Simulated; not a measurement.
# Geometry relaxation, with input and output: As2H6

The run: geometry relaxation of As2H6, SMILES [AsH3].[AsH3]. Method and program: RKS PBE-D4/def2-SVP.

Figures and captions count atoms from 1; the log counts them from 0 in places.

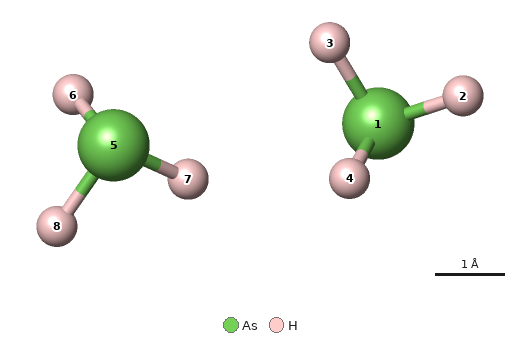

Figure 1. The input geometry (ball-and-stick view, seen at a tilt; atoms are numbered from 1 in the order of the input).

## Input
```yaml
crystal:
  periodic: [false, false, false]
  atoms:
    - {symbol: As, position_ang: [-0.560500, -0.201400, -1.893600]}
    - {symbol: H, position_ang: [-0.383600, -0.022900, -3.370600]}
    - {symbol: H, position_ang: [0.108100, 1.116700, -1.664800]}
    - {symbol: H, position_ang: [0.776600, -0.870600, -1.831200]}
    - {symbol: As, position_ang: [0.521800, 0.228200, 1.842400]}
    - {symbol: H, position_ang: [-0.403400, 1.036500, 2.698800]}
    - {symbol: H, position_ang: [-0.659500, -0.499200, 1.277500]}
    - {symbol: H, position_ang: [0.600600, -0.787300, 2.941600]}
basis:
  gaussian: {orbitals: def2-SVP}
hamiltonian: {xc: pbe, dispersion: d4}
relax: {f_tol: 0.03, max_steps: 250}
```

Command:
```bash
dft run in.yaml --threads 4 --pin off --events-out ev --progress --plain --max-ram 9574MiB
```

## The program's output
```
Functional definition: PBE
  name "PBE"
  cite "Perdew, Burke & Ernzerhof, Phys. Rev. Lett. 77, 3865 (1996) doi:10.1103/PhysRevLett.77.3865"
  parent pbe
  parameter kappa = 0.804
  parameter beta = 0.06672455060314922
  exchange = pbe_x(kappa = kappa, mu = beta*pi^2/3)
  correlation = pbe_c(beta = beta)
1074 factors; their error is unknown
mean field evaluation 1: about -121744.7507 eV, gradient 2.1e1 eV
mean field evaluation 2: about -121745.3380 eV, gradient 1.6e1 eV
mean field evaluation 4: about -121745.7690 eV, gradient 5.8e-1 eV
mean field evaluation 8: about -121745.7001 eV, gradient 1.5e-2 eV
mean field -121745.70010583 eV, -4474.0719566898 hartree, gradient 2.9e-5 eV, S^2 0.000000; 0 other end points of the search recorded, 0 dependent functions left out
the calculation of the forces begins
reference -121745.70013668 eV, -4474.0719578237 hartree; 36, 36 occupied and 58, 58 virtual orbitals, 1074 factors
relax step   1: F+E_penalty+E_count = -121745.81838864 eV  Δ(F+E_penalty+E_count) = +0.000e0 eV  max|allowed force component| = 9.304e-1 eV/Å  Δτ_max = 0.0000 Å  (22 SCF iters, accepted)
these checks for a lower state are left out or cut short: starts, cluster_reference, orbital_swaps, neighbouring_geometries, increment
1074 factors; their error is unknown
mean field evaluation 16: about -121745.8160 eV, gradient 6.3e-2 eV
mean field -121745.81601933 eV, -4474.0762164325 hartree, gradient 4.4e-5 eV, S^2 0.000000; 0 other end points of the search recorded, 0 dependent functions left out
the calculation of the forces begins
reference -121745.81605075 eV, -4474.0762175870 hartree; 36, 36 occupied and 58, 58 virtual orbitals, 1074 factors
relax step   2: F+E_penalty+E_count = -121745.92748885 eV  Δ(F+E_penalty+E_count) = -1.091e-1 eV  max|allowed force component| = 3.052e-1 eV/Å  Δτ_max = 0.1515 Å  (23 SCF iters, accepted)
these checks for a lower state are left out or cut short: starts, cluster_reference, orbital_swaps, neighbouring_geometries, increment
1074 factors; their error is unknown
mean field -121745.82514662 eV, -4474.0765518542 hartree, gradient 5.3e-5 eV, S^2 0.000000; 0 other end points of the search recorded, 0 dependent functions left out
the calculation of the forces begins
reference -121745.82517809 eV, -4474.0765530105 hartree; 36, 36 occupied and 58, 58 virtual orbitals, 1074 factors
relax step   3: F+E_penalty+E_count = -121745.93795225 eV  Δ(F+E_penalty+E_count) = -1.046e-2 eV  max|allowed force component| = 2.011e-2 eV/Å  Δτ_max = 0.0319 Å  (24 SCF iters, accepted)
1074 factors; their error is unknown
mean field evaluation 32: about -121745.8251 eV, gradient 3.0e-2 eV
```

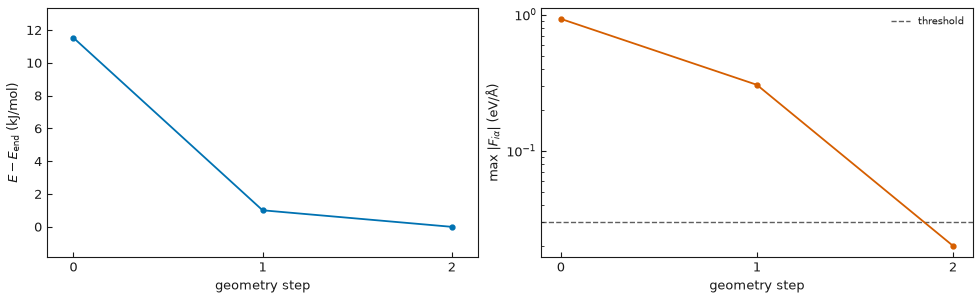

Figure 2. Progress of the relaxation, step by step (the first geometry is step 0 here and step 1 in the log).

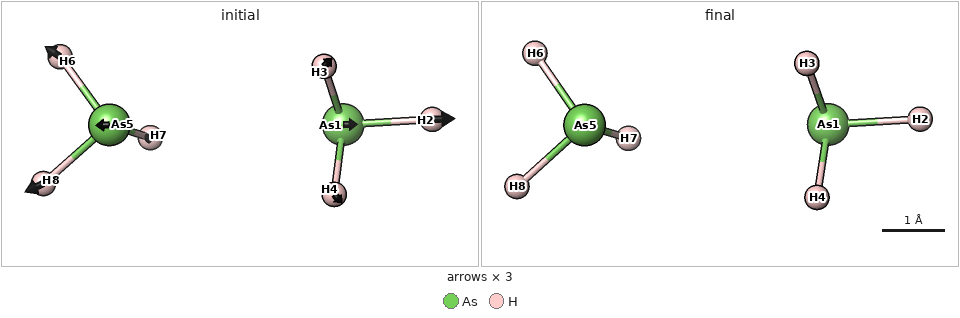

Figure 3. Before (left) and after (right) the relaxation, at one scale (ball-and-stick view, seen at a tilt). The black arrows give the displacements, magnified 3 times. H2 moves most after the best rigid fit: 0.13 Å. By element the largest moves are H 0.13 Å, As 0.08 Å. Among the contacts that change: As1–H2 1.498 → 1.541 Å. Among the angles that change: H2–As1–H4 89.4° → 91.4°. Over 2 geometry steps the energy falls by 11.5 kJ/mol. The largest force component goes from 0.93 to 0.02 eV/Å. (Atoms are counted from 1 in the order of the input.)

```
mean field -121745.82514662 eV, -4474.0765518542 hartree, gradient 5.3e-5 eV, S^2 0.000000; 1 other end points of the search recorded, 0 dependent functions left out
the calculation of the forces begins
reference -121745.82517809 eV, -4474.0765530105 hartree; 36, 36 occupied and 58, 58 virtual orbitals, 1074 factors
Total energy: -121745.93798372 eV, -4474.0806985409 hartree
Atom 0 at    -0.561991    -0.199733    -1.976268 Å, force    -0.020114    -0.007567     0.006164 eV/Å
Atom 1 at    -0.401463    -0.024135    -3.498765 Å, force     0.007306     0.002747    -0.002197 eV/Å
Atom 2 at     0.099175     1.164905    -1.710064 Å, force     0.005585     0.004444     0.000234 eV/Å
Atom 3 at     0.797977    -0.914519    -1.876724 Å, force     0.006486     0.001237     0.001062 eV/Å
Atom 4 at     0.519462     0.223353     1.921563 Å, force     0.017596     0.007173    -0.012643 eV/Å
Atom 5 at    -0.413790     1.093688     2.783363 Å, force    -0.004740    -0.000867     0.001787 eV/Å
Atom 6 at    -0.682877    -0.521291     1.311559 Å, force    -0.008171    -0.004989     0.003196 eV/Å
Atom 7 at     0.643606    -0.822268     3.045437 Å, force    -0.003948    -0.002178     0.002397 eV/Å
Dipole moment:     0.006441    -0.002724     0.017760 e Å
```

## Trajectory as extended XYZ (Å, eV, eV/Å), 3 frames, from step=1 to step=3
```
8
Properties=species:S:1:pos:R:3:forces:R:3 step=1 energy=-121745.81839
As   -0.5605   -0.2014   -1.8936   -0.9304  -0.3692   0.4413
H    -0.3836   -0.0229   -3.3706   -0.0369   0.0621  -0.8264
H     0.1081    1.1167   -1.6648    0.2770   0.7743   0.2199
H     0.7766   -0.8706   -1.8312    0.6808  -0.4667   0.1298
As    0.5218    0.2282    1.8424    0.8288   0.3630  -0.4996
H    -0.4034    1.0365    2.6988   -0.4382   0.5726   0.3998
H    -0.6595   -0.4992    1.2775   -0.5845  -0.3737  -0.4132
H     0.6006   -0.7873    2.9416    0.2033  -0.5624   0.5484
8
Properties=species:S:1:pos:R:3:forces:R:3 step=2 energy=-121745.92749
As   -0.5441   -0.1942   -1.9989   -0.3052  -0.1164   0.1872
H    -0.4166   -0.0263   -3.5184    0.0997   0.0326  -0.0866
H     0.0957    1.1697   -1.7157    0.0958   0.0739  -0.0360
H     0.7997   -0.9239   -1.8825    0.1115   0.0114  -0.0517
As    0.5053    0.2178    1.9496    0.2661   0.1223  -0.2172
H    -0.4162    1.1088    2.7924   -0.0787  -0.0310   0.0949
H    -0.6813   -0.5190    1.3164   -0.1043  -0.0610   0.0184
H     0.6575   -0.8330    3.0572   -0.0849  -0.0318   0.0910
8
Properties=species:S:1:pos:R:3:forces:R:3 step=3 energy=-121745.93795
As   -0.5620   -0.1997   -1.9763   -0.0201  -0.0076   0.0062
H    -0.4015   -0.0241   -3.4988    0.0073   0.0027  -0.0022
H     0.0992    1.1649   -1.7101    0.0056   0.0044   0.0002
H     0.7980   -0.9145   -1.8767    0.0065   0.0012   0.0011
As    0.5195    0.2234    1.9216    0.0176   0.0072  -0.0126
H    -0.4138    1.0937    2.7834   -0.0047  -0.0009   0.0018
H    -0.6829   -0.5213    1.3116   -0.0082  -0.0050   0.0032
H     0.6436   -0.8223    3.0454   -0.0039  -0.0022   0.0024
```

## Key numbers

- outcome: converged
- total energy: −121745.9380 eV
- mean-field energy: −121745.8252 eV
- dispersion energy: −0.1128 eV
- SCF solution under orbital rotations: stable
- largest force (length of the vector) at the end: 0.023 eV/Å
- dipole moment: 0.09 D
- hardware: 4 threads of Arm Neoverse V2, 23 GiB of memory available, shared host
- wall time: 2.4 s (CPU time 8.2 s)
- peak memory: 0.13 GiB
